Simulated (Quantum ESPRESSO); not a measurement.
## TiZnO3 (R-3): the O K absorption edge

Aim: the near-edge shape at the O K edge of TiZnO3 (R-3), and what the core hole does to it.

Calculated with Quantum ESPRESSO 7.5; X-ray absorption near-edge structure, plane-wave PAW LDA, one-electron final states by a Lanczos continued fraction.

### Step 1. Set-up

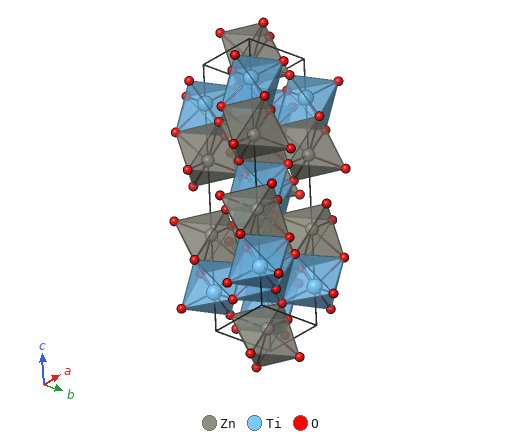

The starting structure, seen from a free direction (zinc grey, titanium blue, oxygen red). This picture shows the conventional cell, with its axes. Some periodic images of atoms are drawn too.

### Step 2. Ground state of the crystal

A plain self-consistent run shows whether there is a gap, which decides the set-up of the core-hole run.

The PAW data sets are made with ld1.x, with reconstruction data.

The input, scf.in:

```
&control
   calculation='scf', prefix='x', pseudo_dir='../pp', outdir='tmp', tprnfor=.true.
/
&system
   ibrav=0, nat=10, ntyp=4, nbnd=52
   ecutwfc=52, ecutrho=560
   occupations='smearing', smearing='mv', degauss=0.015
/
&electrons
   conv_thr=1.0e-07, electron_maxstep=120
   mixing_beta=0.5
/
ATOMIC_SPECIES
Zn 1.0 Zn.lda-dn-kjpaw.UPF
Ti 1.0 Ti.lda-spn-kjpaw.UPF
O3 1.0 O.lda-n-kjpaw.UPF
O 1.0 O.lda-n-kjpaw.UPF
CELL_PARAMETERS angstrom
  2.56460013 1.48067258 4.69462364
  -2.56460013 1.48067258 4.69462364
  0.00000000 -2.96134515 4.69462364
ATOMIC_POSITIONS crystal
Zn   0.36067600 0.36067600 0.36067600
Zn   0.63932400 0.63932400 0.63932400
Ti   0.14560200 0.14560200 0.14560200
Ti   0.85439800 0.85439800 0.85439800
O3   0.77646000 0.43677200 0.05050000
O    0.43677200 0.05050000 0.77646000
O    0.05050000 0.77646000 0.43677200
O    0.56322800 0.94950000 0.22354000
O    0.22354000 0.56322800 0.94950000
O    0.94950000 0.22354000 0.56322800
K_POINTS automatic
6 6 6 0 0 0
```

Launch:

```bash
OMP_NUM_THREADS=1 mpirun --oversubscribe --bind-to none -np 4 pw.x -nk 4 -in scf.in > scf.out
```

What it wrote:

```text
     [... banner and references ...]
G-vector sticks info
     --------------------

     Using Slab Decomposition

     bravais-lattice index     =            0
     lattice parameter (alat)  =      10.4891  a.u.
     unit-cell volume          =     721.8174 (a.u.)^3
     number of atoms/cell      =           10
     number of atomic types    =            4
     number of electrons       =        84.00
     number of Kohn-Sham states=           52
     kinetic-energy cutoff     =      52.0000  Ry
     charge density cutoff     =     560.0000  Ry
     scf convergence threshold =      1.0E-07
     mixing beta               =       0.5000
     number of iterations used =            8  plain     mixing
     Exchange-correlation= SLA  PZ   NOGX NOGC
                           (   1   1   0   0   0   0   0)

     celldm(1)=  10.489096  celldm(2)=   0.000000  celldm(3)=   0.000000
     celldm(4)=   0.000000  celldm(5)=   0.000000  celldm(6)=   0.000000

     crystal axes: (cart. coord. in units of alat)
               a(1) = (   0.462041   0.266759   0.845788 )
               a(2) = (  -0.462041   0.266759   0.845788 )
               a(3) = (   0.000000  -0.533519   0.845788 )

     reciprocal axes: (cart. coord. in units 2 pi/alat)
               b(1) = (  1.082155  0.624783  0.394110 )
               b(2) = ( -1.082155  0.624783  0.394110 )
               b(3) = (  0.000000 -1.249565  0.394110 )

     PseudoPot. #1 for Zn:     Pseudo is Projector augmented-wave + core cor, Zval = 12.0

     PseudoPot. #2 for Ti:     Pseudo is Projector augmented-wave + core cor, Zval = 12.0

     ../pp/O.lda-n-kjpaw.UPF
     Pseudo is Projector augmented-wave + core cor, Zval =  6.0
     Shape of augmentation charge: PSQ
     Using radial grid of 1095 points,  4 beta functions with:
                l(1) =   0
                l(2) =   0
                l(3) =   1
                l(4) =   1
     Q(r) pseudized with 0 coefficients

     ../pp/O.lda-n-kjpaw.UPF
     Pseudo is Projector augmented-wave + core cor, Zval =  6.0
     Shape of augmentation charge: PSQ
     Using radial grid of 1095 points,  4 beta functions with:
                l(1) =   0
                l(2) =   0
                l(3) =   1
                l(4) =   1
     Q(r) pseudized with 0 coefficients

     atomic species   valence    mass     pseudopotential
     Zn               12.00     1.00000     Zn( 1.00)
     Ti               12.00     1.00000     Ti( 1.00)
     O3                6.00     1.00000     O ( 1.00)
     O                 6.00     1.00000     O ( 1.00)

     No symmetry found

   Cartesian axes

     site n.     atom                  positions (alat units)
         1        Zn     tau(   1) = (  -0.0000000   0.0000000   0.9151664  )
         2        Zn     tau(   2) = (  -0.0000000   0.0000000   1.6221979  )
         3        Ti     tau(   3) = (  -0.0000000   0.0000000   0.3694453  )
         4        Ti     tau(   4) = (  -0.0000000   0.0000000   2.1679191  )
         5        O3     tau(   5) = (   0.1569498   0.2966984   1.0688495  )
         6        O      tau(   6) = (   0.1784735  -0.2842717   1.0688495  )
         7        O      tau(   7) = (  -0.3354232  -0.0124267   1.0688495  )
         8        O      tau(   8) = (  -0.1784735   0.2842717   1.4685149  )
         9        O      tau(   9) = (  -0.1569498  -0.2966984   1.4685149  )
        10        O      tau(  10) = (   0.3354232   0.0124267   1.4685149  )

     number of k points=   112  Marzari-Vanderbilt smearing, width (Ry)=  0.0150

     Number of k-points >= 100: set verbosity='high' to print them.

     Dense  grid:   161473 G-vectors     FFT dimensions: (  80,  80,  80)

     Smooth grid:    36581 G-vectors     FFT dimensions: (  50,  50,  50)

     Initial potential from superposition of free atoms

     starting charge      83.9922, renormalised to      84.0000
     Starting wfcs are   62 randomized atomic wfcs
     Checking if some PAW data can be deallocated...

     per-process dynamical memory:   207.9 Mb

     Self-consistent Calculation

     iteration #  1     ecut=    52.00 Ry     beta= 0.50
     Davidson diagonalization with overlap
     ethr =  1.00E-02,  avg # of iterations =  2.0

     total energy              =   -1080.49950950 Ry
     estimated scf accuracy    <       3.36616785 Ry

     iteration #  2     ecut=    52.00 Ry     beta= 0.50
     Davidson diagonalization with overlap
     ethr =  4.01E-03,  avg # of iterations =  5.2

     total energy              =   -1078.77054484 Ry
     estimated scf accuracy    <      19.60068484 Ry

     iteration #  3     ecut=    52.00 Ry     beta= 0.50
     Davidson diagonalization with overlap
     ethr =  4.01E-03,  avg # of iterations =  2.0

     total energy              =   -1082.00926452 Ry
     estimated scf accuracy    <       0.64505627 Ry

     iteration #  4     ecut=    52.00 Ry     beta= 0.50
     Davidson diagonalization with overlap
     ethr =  7.68E-04,  avg # of iterations =  2.4

     total energy              =   -1082.00432452 Ry
     estimated scf accuracy    <       0.29412953 Ry

     iteration #  5     ecut=    52.00 Ry     beta= 0.50
     Davidson diagonalization with overlap
     ethr =  3.50E-04,  avg # of iterations =  2.0

     total energy              =   -1082.02469085 Ry
     estimated scf accuracy    <       0.03074286 Ry

[...]
c_bands:  1 eigenvalues not converged
[...]
total energy              =   -1082.03998868 Ry
[...]
iteration # 13     ecut=    52.00 Ry     beta= 0.50
     Davidson diagonalization with overlap
     ethr =  9.30E-10,  avg # of iterations =  5.4

     total energy              =   -1082.03998921 Ry
     estimated scf accuracy    <       0.00000161 Ry

     iteration # 14     ecut=    52.00 Ry     beta= 0.50
     Davidson diagonalization with overlap
     ethr =  9.30E-10,  avg # of iterations =  2.0

     total energy              =   -1082.03998902 Ry
     estimated scf accuracy    <       0.00000051 Ry

     iteration # 15     ecut=    52.00 Ry     beta= 0.50
     Davidson diagonalization with overlap
     ethr =  6.09E-10,  avg # of iterations =  4.0

     End of self-consistent calculation

     Number of k-points >= 100: set verbosity='high' to print the bands.

     the Fermi energy is     9.0558 ev

!    total energy              =   -1082.03998919 Ry
     total all-electron energy =    -11480.132764 Ry
     estimated scf accuracy    <       0.00000003 Ry
     smearing contrib. (-TS)   =       0.00000000 Ry
     internal energy E=F+TS    =   -1082.03998919 Ry

     The total energy is F=E-TS. E is the sum of the following terms:
     one-electron contribution =    -250.72703781 Ry
     hartree contribution      =     193.46739679 Ry
     xc contribution           =    -173.54442338 Ry
     ewald contribution        =    -493.64330600 Ry
     one-center paw contrib.   =    -357.59261878 Ry

     convergence has been achieved in  15 iterations

     Forces acting on atoms (cartesian axes, Ry/au):

     atom    1 type  1   force =     0.00002344   -0.00002870    0.00085182
     atom    2 type  1   force =    -0.00000367    0.00002894   -0.00085863
     atom    3 type  2   force =     0.00000713   -0.00000452    0.00007218
     atom    4 type  2   force =    -0.00001848   -0.00000151   -0.00008556
     atom    5 type  3   force =     0.00139233   -0.00095395    0.00368908
     atom    6 type  4   force =    -0.00152504   -0.00073331    0.00369398
     atom    7 type  4   force =     0.00012643    0.00168244    0.00369519
     atom    8 type  4   force =     0.00151602    0.00072874   -0.00370658
     atom    9 type  4   force =    -0.00138718    0.00096404   -0.00364158
     atom   10 type  4   force =    -0.00013098   -0.00168217   -0.00370990

     Total force =     0.010012     Total SCF correction =     0.000451

     XML data file, charge density, pseudopotentials, collected wavefunctions

=------------------------------------------------------------------------------=
   JOB DONE.
=------------------------------------------------------------------------------=
```

Wall time 2.3 min (4 MPI ranks of Intel Xeon 6975P-C (Granite Rapids), shared host); peak memory 0.38 GiB; 9.3 min of CPU time.

Absorbing atoms carry a label of their own (element plus a letter or digit), as the spectrum program needs them as separate species.

The mesh shows a gap of 3.01 eV, so the hole is first treated in a charged cell, without the excited electron.

### Step 3. Spectrum without a core hole, O atom 5

Without a hole the spectrum is the empty density of states of the right symmetry on the absorber, weighted by matrix elements. It needs only the small cell and serves as the baseline.

The absorber has 1 Ti at 1.89 Å, 1 Zn at 2.05 Å, 1 Ti at 2.11 Å and 1 Zn at 2.26 Å (4-fold, site symmetry 1).

The input, xspectra.in:

```
&input_xspectra
   calculation='xanes_dipole', edge='K'
   prefix='x', outdir='tmp', xiabs=3, xe0=9.314
   xonly_plot=.false., x_save_file='xanes.sav'
   xniter=3000, xcheck_conv=20, xerror=0.005
   xcoordcrys=.false., xepsilon(1)=1, xepsilon(2)=0, xepsilon(3)=0
/
&plot
   xnepoint=413, xemin=-10, xemax=45, terminator=.true., cut_occ_states=.true.
   xgamma=0.4
/
&pseudos
   filecore='../O.wfc'
/
&cut_occ
   cut_desmooth=0.1, cut_stepl=0.05, cut_stepu=0.05, cut_ierror=1e-5
/
5 5 5 0 0 0
```

Launch:

```bash
OMP_NUM_THREADS=1 mpirun --oversubscribe --bind-to none -np 4 xspectra.x -nk 4 -in xspectra.in > xspectra.out
```

What it wrote:

```text
     [... banner and references ...]
Reading input_file

     calculation: xanes_dipole

     xepsilon  [cartesian coordinates]:   1.000000   0.000000   0.000000

     xonly_plot: FALSE
        => complete calculation: Lanczos + spectrum plot

     filecore (core-wavefunction file): ../O.wfc

     main plot parameters:
        cut_occ_states: TRUE
        gamma_mode:  constant
        -> using xgamma [eV]:  0.40
        xemin [eV]: -10.00
        xemax [eV]:  45.00
        xnepoint:  413
        xe0 [eV]:   9.314000 (energy zero read in input file)

[...]
Results of STEP 1 successfully written in x_save_file
     x_save_file name:
     ->  xanes.sav
     x_save_file version:  2

     ... End STEP 1 ...

     ... Begin STEP 2 ...

     The spectrum is calculated using the following parameters:
        xe0 [eV]:    9.3140
        the occupied states are elimintate from the spectrum
        xemin [eV]: -10.00
        xemax [eV]:  45.00
        xnepoint:  413
        constant broadening parameter [eV]:    0.400
        Core level energy [eV]:  -543.1
         (from electron binding energy of neutral atoms in X-ray data booklet)

     Cross-section successfully written in xanes.dat

     ... End STEP 2 ...

                                END JOB XSpectra
```

It took 2.3 min on 4 MPI ranks; peak memory 0.23 GiB.

The O K spectrum, O atom 5, no core hole (energy from the lowest empty level; intensity scaled to a mean of 1 over the first 20 eV; the points at xe0, where the cut of filled states can leave a spike, are interpolated; polarised curves are means over the symmetry-equivalent atoms):

| E (eV) | isotropic | ε ⊥ c | ε ∥ c |
| --- | --- | --- | --- |
| -2.0 | 0.08 | 0.07 | 0.09 |
| -0.5 | 0.29 | 0.24 | 0.37 |
| 1.0 | 1.40 | 1.31 | 1.59 |
| 2.5 | 1.16 | 1.10 | 1.28 |
| 4.0 | 1.40 | 1.54 | 1.14 |
| 5.5 | 0.63 | 0.62 | 0.66 |
| 7.0 | 1.08 | 0.99 | 1.24 |
| 8.5 | 1.10 | 1.22 | 0.86 |
| 10.0 | 1.22 | 1.39 | 0.88 |
| 11.5 | 1.27 | 0.99 | 1.81 |
| 13.0 | 1.41 | 1.30 | 1.64 |
| 14.5 | 0.86 | 0.99 | 0.60 |
| 16.0 | 0.58 | 0.63 | 0.47 |
| 17.5 | 0.52 | 0.59 | 0.38 |
| 19.0 | 0.55 | 0.63 | 0.40 |
| 20.5 | 0.46 | 0.46 | 0.46 |
| 22.0 | 0.54 | 0.47 | 0.68 |
| 23.5 | 0.56 | 0.53 | 0.61 |
| 25.0 | 0.61 | 0.54 | 0.74 |
| 26.5 | 0.69 | 0.67 | 0.73 |
| 28.0 | 0.64 | 0.67 | 0.58 |
| 29.5 | 0.62 | 0.68 | 0.51 |
| 31.0 | 0.64 | 0.64 | 0.62 |

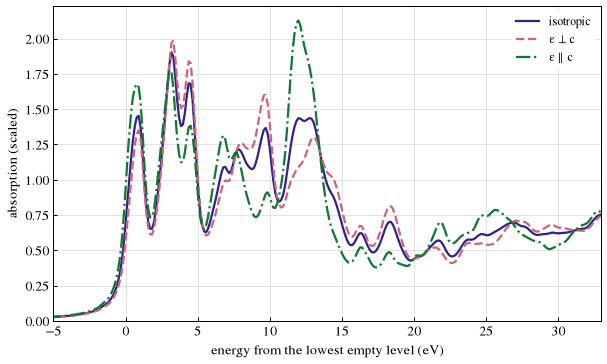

The O K edge, O atom 5, no core hole: main maxima at 0.9, 3.2 and 4.4 eV.

Main maxima below 24 eV (height): 0.9 eV (1.45), 3.2 eV (1.90), 4.4 eV (1.68), 7.9 eV (1.22), 9.7 eV (1.37) and 12.8 eV (1.44). A K edge sees empty p states; the first features are O p mixed into the empty d states of the Ti neighbours, and the broad ones above probably into the cations' higher empty bands.

### Step 4. Another broadening

The final state's lifetime shortens with energy, so measured features broaden above the edge; the saved Lanczos coefficients are redrawn with a width that grows.

The input, xspectra_plot.in:

```
&input_xspectra
   calculation='xanes_dipole', edge='K'
   prefix='x', outdir='tmp', xiabs=3, xe0=9.314
   xonly_plot=.true., x_save_file='xanes.sav'
   xniter=3000, xcheck_conv=20, xerror=0.005
   xcoordcrys=.false., xepsilon(1)=1, xepsilon(2)=0, xepsilon(3)=0
/
&plot
   xnepoint=413, xemin=-10, xemax=45, terminator=.true., cut_occ_states=.true.
   gamma_mode='variable', gamma_energy(1)=4, gamma_energy(2)=25, gamma_value(1)=0.3, gamma_value(2)=2.5
/
&pseudos
   filecore='../O.wfc'
/
&cut_occ
   cut_desmooth=0.1, cut_stepl=0.05, cut_stepu=0.05, cut_ierror=1e-5
/
5 5 5 0 0 0
```

Launch:

```bash
OMP_NUM_THREADS=1 xspectra.x -in xspectra_plot.in > xspectra_plot.out
```

What it wrote:

```text
     [... banner and references ...]
Reading input_file
     -------------------------------------------------------------------------

     calculation: xanes_dipole

     xonly_plot: TRUE
        => only the spectrum plot

     main plot parameters:
        cut_occ_states: TRUE
        gamma_mode:  variable
        -> first, constant up to point ( 4.00, 0.30) [eV]
        -> then, linear up to point (25.00, 2.50) [eV]
        -> finally, constant up to xemax
        xemin [eV]: -10.00
        xemax [eV]:  45.00
        xnepoint:  413
[...]
xemin [eV]: -10.00
        xemax [eV]:  45.00
        xnepoint:  413
        energy-dependent broadening parameter:
         -> first, constant up to point ( 4.00, 0.30) [eV]
         -> then, linear up to point (25.00, 2.50) [eV]
         -> finally, constant up to xemax
        Core level energy [eV]:  -543.1
         (from electron binding energy of neutral atoms in X-ray data booklet)

     Cross-section successfully written in xanes.dat

     -------------------------------------------------------------------------
                                END JOB XSpectra
     -------------------------------------------------------------------------
[key lines of the parts left out:]
Fermi level [eV]:   7.8083
```

Elapsed: 5.6 s, on 1 MPI rank; peak memory 0.05 GiB.

With a Lorentzian half width 0.3 eV up to 4 eV, rising linearly to 2.5 eV at 25 eV (counted from xe0, 1.5 eV below the zero used here), the maxima are 0.9 eV (1.66), 3.2 eV (1.99), 4.4 eV (1.58), 9.5 eV (1.14) and 12.1 eV (1.16).

### Step 5. Cell without a hole, the energy reference

The photon energy needs a difference of total energies, so the cell and mesh of the coming hole run are first run without a hole.

The input, scf.in:

```
&control
   calculation='scf', prefix='x', pseudo_dir='../pp', outdir='tmp', tprnfor=.true.
/
&system
   ibrav=0, nat=10, ntyp=3, nbnd=46
   ecutwfc=52, ecutrho=560
   occupations='fixed'
/
&electrons
   conv_thr=1.0e-07, electron_maxstep=120
   mixing_beta=0.5
/
ATOMIC_SPECIES
Zn 1.0 Zn.lda-dn-kjpaw.UPF
Ti 1.0 Ti.lda-spn-kjpaw.UPF
O 1.0 O.lda-n-kjpaw.UPF
CELL_PARAMETERS angstrom
  -5.12920026 0.00000000 0.00000000
  2.56460013 -4.44201773 0.00000000
  2.56460013 1.48067258 4.69462364
ATOMIC_POSITIONS crystal
Zn   0.72135200 0.36067600 0.08202800
Zn   0.27864800 0.63932400 0.91797200
Ti   0.29120400 0.14560200 0.43680600
Ti   0.70879600 0.85439800 0.56319400
O    0.48727200 0.05050000 0.26373200
O    0.82696000 0.77646000 0.26373200
O    0.21323200 0.43677200 0.26373200
O    0.17304000 0.22354000 0.73626800
O    0.51272800 0.94950000 0.73626800
O    0.78676800 0.56322800 0.73626800
K_POINTS automatic
5 5 5 0 0 0
```

Launch:

```bash
OMP_NUM_THREADS=1 mpirun --oversubscribe --bind-to none -np 4 pw.x -nk 4 -in scf.in > scf.out
```

What it wrote:

```text
     [... banner and references ...]
[banner, memory and clock lines left out]
using ibrav=0 with symmetry is DISCOURAGED, use correct ibrav instead

     G-vector sticks info

     bravais-lattice index     =            0
     lattice parameter (alat)  =       9.6928  a.u.
     unit-cell volume          =     721.8174 (a.u.)^3
     number of atoms/cell      =           10
     number of atomic types    =            3
     number of electrons       =        84.00
[...]
Forces acting on atoms (cartesian axes, Ry/au):

     atom    1 type  1   force =    -0.00000000   -0.00000000    0.00089612
     atom    2 type  1   force =    -0.00000000   -0.00000000   -0.00089612
     atom    3 type  2   force =     0.00000000    0.00000000    0.00009162
[...]
atom    9 type  3   force =    -0.00140891    0.00094361   -0.00374852
     atom   10 type  3   force =    -0.00011273   -0.00169196   -0.00374852

     Total force =     0.010158     Total SCF correction =     0.000293

     XML data file, charge density, pseudopotentials, collected wavefunctions
[key lines of the parts left out:]
!    total energy              =   -1082.03997995 Ry
convergence has been achieved in  18 iterations
```

Run time: 47 s. Hardware: 4 MPI ranks; peak memory 0.3 GiB.

Reference energy: -156195.163 eV with the cores included.

(Continued in part 2 of 4.)

[Banner, clock and machine lines of the logs are left out without a mark of their own.]

[Logs are printed without paths, hosts, clocks, repeated set-up lines and the standing remarks that a program may print on its own settings, such as how far it seeks lower states.]

[Hosts, paths, dates, database ids (printed as entryN), source tags and the programs' standing remarks are cut or masked in the printed files.]

[Lists of maxima count a maximum above −3 eV only where it reaches 4 % of the highest in the window and stands out from its surroundings by 2 % of it (1.5 % where it reaches 55 %); shoulders and weaker maxima are passed over, and of the rest the first, up to two pre-edge ones and the few strongest are named.]
